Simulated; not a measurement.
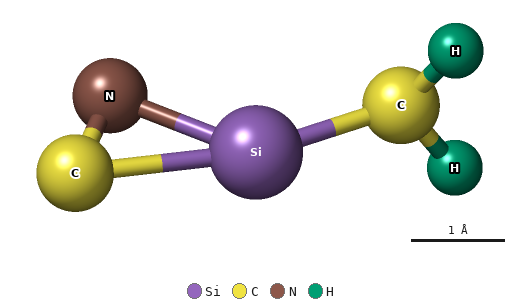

Fig. 1: The input geometry (ball-and-stick view, seen at a tilt). Bond lengths as drawn: C–H 1.09 Å, C–N 1.20 Å, C–Si 1.71 to 1.97 Å and N–Si 1.77 Å.

**Single-point calculation of C2H2NSi (charge +1)**

The run: single-point calculation of C2H2NSi, charge +1. Method and program: RKS PBE0-D4/def2-TZVPP.

The geometry comes from this level: PBE0-D4/def2-TZVP.

Input
```yaml
crystal:
  periodic: [false, false, false]
  atoms:
    - {symbol: Si, position_ang: [0.607482, -0.057443, -0.075674]}
    - {symbol: C, position_ang: [-0.947728, 0.635057, 0.123130]}
    - {symbol: C, position_ang: [2.131161, -1.290052, -0.275140]}
    - {symbol: N, position_ang: [1.036652, -1.775150, -0.148878]}
    - {symbol: H, position_ang: [-1.405837, 1.118156, -0.743575]}
    - {symbol: H, position_ang: [-1.181862, 1.093118, 1.087448]}
basis:
  gaussian: {orbitals: def2-TZVPP}
total_charge: 1
hamiltonian: {xc: pbe0, dispersion: d4}
output: {orbitals: {seedname: orbitals}}
```

Hardware: 2 threads of Arm Neoverse V2, 23 GiB of memory available, shared host.

Run as:
```bash
dft run in.yaml --threads 2 --pin off --events-out ev --progress --plain --max-ram 4352MiB
```

The program's output
```
Functional definition: PBE0
  name "PBE0"
  cite "Adamo & Barone, J. Chem. Phys. 110, 6158 (1999) doi:10.1063/1.478522"
  cite "Perdew, Burke & Ernzerhof, Phys. Rev. Lett. 77, 3865 (1996) doi:10.1103/PhysRevLett.77.3865"
  parent pbe
  parameter a = 0.25
  parameter kappa = 0.804
  parameter beta = 0.06672455060314922
  exchange = (1 - a)*pbe_x(kappa = kappa, mu = beta*pi^2/3) + a*exact_x
  correlation = pbe_c(beta = beta)
924 factors; their error is unknown
mean field evaluation 1: about -11436.6497 eV, gradient 9.1e1 eV
mean field evaluation 2: about -11389.3009 eV, gradient 1.5e2 eV
mean field evaluation 4: about -11453.5461 eV, gradient 2.3e1 eV
mean field evaluation 8: about -11455.1446 eV, gradient 2.9e-1 eV
mean field evaluation 16: about -11455.1666 eV, gradient 1.0e-4 eV
mean field -11455.16660292 eV, -420.9696080666 hartree, gradient 1.2e-5 eV, S^2 0.000000; 0 other end points of the search recorded, 0 dependent functions left out
reference -11455.16663029 eV, -420.9696090725 hartree; 17, 17 occupied and 146, 146 virtual orbitals, 924 factors
Total energy: -11455.25726596 eV, -420.9729398718 hartree
```

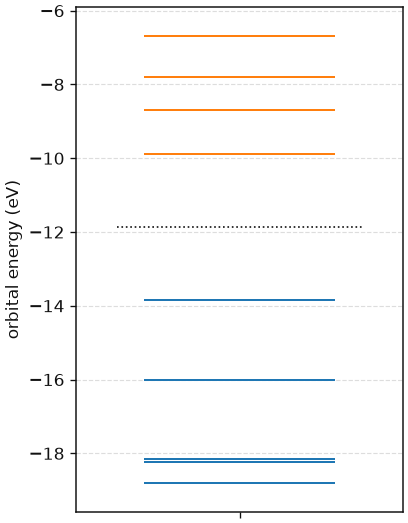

Fig. 2: Orbital energies near the frontier; the dotted line parts filled from empty levels, and levels within 0.02 eV of each other stand side by side. Highest filled −13.83 eV, lowest empty −9.89 eV, 3.94 eV apart.

Results in brief

```json
{"quantity": "outcome", "value": "converged"}
{"quantity": "total energy", "value": "−11455.2573 eV"}
{"quantity": "mean-field energy", "value": "−11455.1666 eV"}
{"quantity": "dispersion energy", "value": "−0.0906 eV"}
{"quantity": "SCF solution under orbital rotations", "value": "stable"}
{"quantity": "HOMO", "value": "−13.83 eV"}
{"quantity": "LUMO", "value": "−9.89 eV"}
{"quantity": "wall time", "value": "1.9 s (CPU time 3.5 s)"}
{"quantity": "peak memory", "value": "0.29 GiB"}
```
